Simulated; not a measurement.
**Geometry relaxation of HF**

- system: HF
- method: RKS PBE0-D4/def2-TZVP

Figures and captions count atoms from 1; the log counts them from 0 in places.

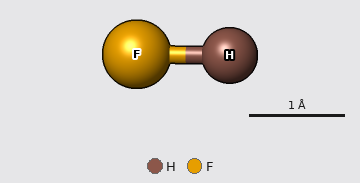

*The input geometry (ball-and-stick view, seen at a tilt).*

Bond lengths as drawn: F–H 0.98 Å.

**Summary**

| quantity | value |
| --- | --- |
| outcome | converged |
| total energy | −2731.8032 eV |
| mean-field energy | −2731.8017 eV |
| dispersion energy | −0.0015 eV |
| SCF solution under orbital rotations | stable |
| largest force (length of the vector) at the end | under 0.001 eV/Å |
| dipole moment | 1.93 D |
| hardware | 8 threads of Arm Neoverse V2, 23 GiB of memory available, shared host |
| peak memory | 0.53 GiB |

**Input file**
```yaml
crystal:
  periodic: [false, false, false]
  atoms:
    - {symbol: H, position_ang: [2.010914, -0.008928, 0.223018]}
    - {symbol: F, position_ang: [2.268667, 0.292379, -0.675690]}
basis:
  gaussian: {orbitals: def2-TZVP}
hamiltonian: {xc: pbe0, dispersion: d4}
relax: {f_tol: 0.005, max_steps: 200}
```

Run as:
```bash
dft run in.yaml --threads 8 --pin off --events-out ev --progress --plain --max-ram 19148MiB
```

**What the program printed**
```
Functional definition: PBE0
  name "PBE0"
  cite "Adamo & Barone, J. Chem. Phys. 110, 6158 (1999) doi:10.1063/1.478522"
  cite "Perdew, Burke & Ernzerhof, Phys. Rev. Lett. 77, 3865 (1996) doi:10.1103/PhysRevLett.77.3865"
  parent pbe
  parameter a = 0.25
  parameter kappa = 0.804
  parameter beta = 0.06672455060314922
  exchange = (1 - a)*pbe_x(kappa = kappa, mu = beta*pi^2/3) + a*exact_x
  correlation = pbe_c(beta = beta)
200 factors; their error is unknown
mean field evaluation 1: about -2730.2955 eV, gradient 3.1e1 eV
mean field evaluation 2: about -2728.7533 eV, gradient 4.7e1 eV
mean field evaluation 4: about -2731.6876 eV, gradient 1.6e-1 eV
mean field evaluation 8: about -2731.7001 eV, gradient 1.5e-3 eV
mean field -2731.70011558 eV, -100.3881276349 hartree, gradient 7.0e-6 eV, S^2 0.000000; 0 other end points of the search recorded, 0 dependent functions left out
the calculation of the forces begins
reference -2731.70012479 eV, -100.3881279730 hartree; 5, 5 occupied and 32, 32 virtual orbitals, 200 factors
relax step   1: F+E_penalty+E_count = -2731.70164925 eV  Δ(F+E_penalty+E_count) = +0.000e0 eV  max|allowed force component| = 2.773e0 eV/Å  Δτ_max = 0.0000 Å  (21 SCF iters, accepted)
these checks for a lower state are left out or cut short: starts, cluster_reference, orbital_swaps, neighbouring_geometries, increment
200 factors; their error is unknown
mean field evaluation 16: about -2731.7952 eV, gradient 1.8e-1 eV
mean field -2731.79518929 eV, -100.3916215292 hartree, gradient 2.5e-5 eV, S^2 0.000000; 0 other end points of the search recorded, 0 dependent functions left out
the calculation of the forces begins
reference -2731.79519795 eV, -100.3916218472 hartree; 5, 5 occupied and 32, 32 virtual orbitals, 200 factors
relax step   2: F+E_penalty+E_count = -2731.79670747 eV  Δ(F+E_penalty+E_count) = -9.506e-2 eV  max|allowed force component| = 7.845e-1 eV/Å  Δτ_max = 0.0237 Å  (24 SCF iters, accepted)
these checks for a lower state are left out or cut short: starts, cluster_reference, orbital_swaps, neighbouring_geometries, increment
200 factors; their error is unknown
mean field -2731.80149084 eV, -100.3918531069 hartree, gradient 2.5e-5 eV, S^2 0.000000; 0 other end points of the search recorded, 0 dependent functions left out
the calculation of the forces begins
reference -2731.80149924 eV, -100.3918534155 hartree; 5, 5 occupied and 32, 32 virtual orbitals, 200 factors
relax step   3: F+E_penalty+E_count = -2731.80300327 eV  Δ(F+E_penalty+E_count) = -6.296e-3 eV  max|allowed force component| = 1.470e-1 eV/Å  Δτ_max = 0.0088 Å  (25 SCF iters, accepted)
these checks for a lower state are left out or cut short: starts, cluster_reference, orbital_swaps, neighbouring_geometries, increment
200 factors; their error is unknown
mean field evaluation 32: about -2731.8016 eV, gradient 1.9e-1 eV
mean field -2731.80158829 eV, -100.3918566882 hartree, gradient 2.5e-5 eV, S^2 0.000000; 0 other end points of the search recorded, 0 dependent functions left out
the calculation of the forces begins
reference -2731.80159676 eV, -100.3918569993 hartree; 5, 5 occupied and 32, 32 virtual orbitals, 200 factors
relax step   4: F+E_penalty+E_count = -2731.80310222 eV  Δ(F+E_penalty+E_count) = -9.894e-5 eV  max|allowed force component| = 1.057e-1 eV/Å  Δτ_max = 0.0023 Å  (25 SCF iters, accepted)
these checks for a lower state are left out or cut short: starts, cluster_reference, orbital_swaps, neighbouring_geometries, increment
200 factors; their error is unknown
mean field -2731.80169996 eV, -100.3918607920 hartree, gradient 2.5e-5 eV, S^2 0.000000; 0 other end points of the search recorded, 0 dependent functions left out
the calculation of the forces begins
reference -2731.80170840 eV, -100.3918611020 hartree; 5, 5 occupied and 32, 32 virtual orbitals, 200 factors
relax step   5: F+E_penalty+E_count = -2731.80321326 eV  Δ(F+E_penalty+E_count) = -1.110e-4 eV  max|allowed force component| = 4.216e-4 eV/Å  Δτ_max = 0.0010 Å  (25 SCF iters, accepted)
200 factors; their error is unknown
mean field evaluation 64: about -2731.8017 eV, gradient 6.9e-6 eV
```

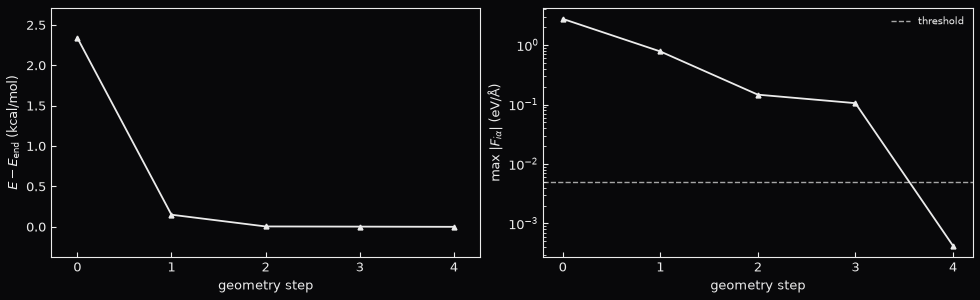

*Progress of the relaxation, step by step (the first geometry is step 0 here and step 1 in the log).*

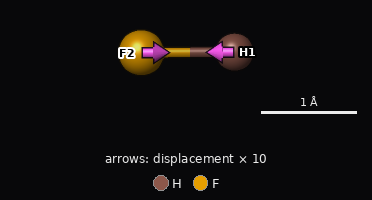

*The starting structure with the displacements as pink arrows, magnified 10 times (ball-and-stick view, seen at a tilt). The two geometries are laid on each other by the best rigid fit.*

The largest moves after the best rigid fit, 0.031 Å, are those of H1 and F2. Largest moves by element: F 0.031 Å, H 0.031 Å. Distances before and after: H1–F2 0.982 → 0.920 Å. The energy falls by 2.34 kcal/mol in 4 geometry steps. Largest force component: 2.8 eV/Å at the start, 0.00042 eV/Å at the end. (Atoms are counted from 1 in the order of the input.)

```
mean field -2731.80169996 eV, -100.3918607920 hartree, gradient 2.5e-5 eV, S^2 0.000000; 1 other end points of the search recorded, 0 dependent functions left out
the calculation of the forces begins
reference -2731.80170840 eV, -100.3918611020 hartree; 5, 5 occupied and 32, 32 virtual orbitals, 200 factors
Total energy: -2731.80322170 eV, -100.3919167146 hartree
Atom 0 at     2.019079     0.000616     0.194550 Å, force     0.000121     0.000141    -0.000422 eV/Å
Atom 1 at     2.260502     0.282835    -0.647222 Å, force    -0.000121    -0.000141     0.000422 eV/Å
Dipole moment:    -0.105177    -0.122949     0.366720 e Å
```

**Trajectory as extended XYZ (Å, eV, eV/Å), 5 frames, from step=1 to step=5**
```
2
Properties=species:S:1:pos:R:3:forces:R:3 step=1 energy=-2731.70165
H     2.0109   -0.0089    0.2230    0.7954   0.9297  -2.7732
F     2.2687    0.2924   -0.6757   -0.7954  -0.9297   2.7732
2
Properties=species:S:1:pos:R:3:forces:R:3 step=2 energy=-2731.79671
H     2.0171   -0.0017    0.2014    0.2250   0.2630  -0.7845
F     2.2625    0.2851   -0.6540   -0.2250  -0.2630   0.7845
2
Properties=species:S:1:pos:R:3:forces:R:3 step=3 energy=-2731.80300
H     2.0194    0.0010    0.1933   -0.0422  -0.0493   0.1470
F     2.2602    0.2824   -0.6460    0.0422   0.0493  -0.1470
2
Properties=species:S:1:pos:R:3:forces:R:3 step=4 energy=-2731.80310
H     2.0188    0.0003    0.1954    0.0303   0.0355  -0.1057
F     2.2608    0.2831   -0.6481   -0.0303  -0.0355   0.1057
2
Properties=species:S:1:pos:R:3:forces:R:3 step=5 energy=-2731.80321
H     2.0191    0.0006    0.1946    0.0001   0.0001  -0.0004
F     2.2605    0.2828   -0.6472   -0.0001  -0.0001   0.0004
```

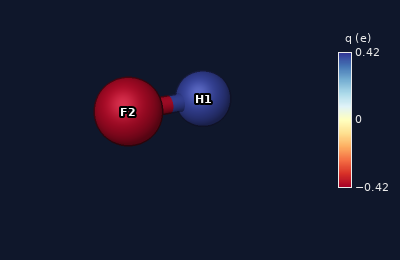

*Mulliken charges, as the colour of each atom (ball-and-stick view, seen at a tilt; atoms are numbered from 1 in the order of the input).*

By element: H +0.40 and F −0.40 e.

Run time: the PBE0-D4/def2-TZVP relaxation behind this (2 atoms in its input) took 0.5 s of wall time on 8 threads of Arm Neoverse V2. The machine was shared, so the time is rough. The program was a development build.
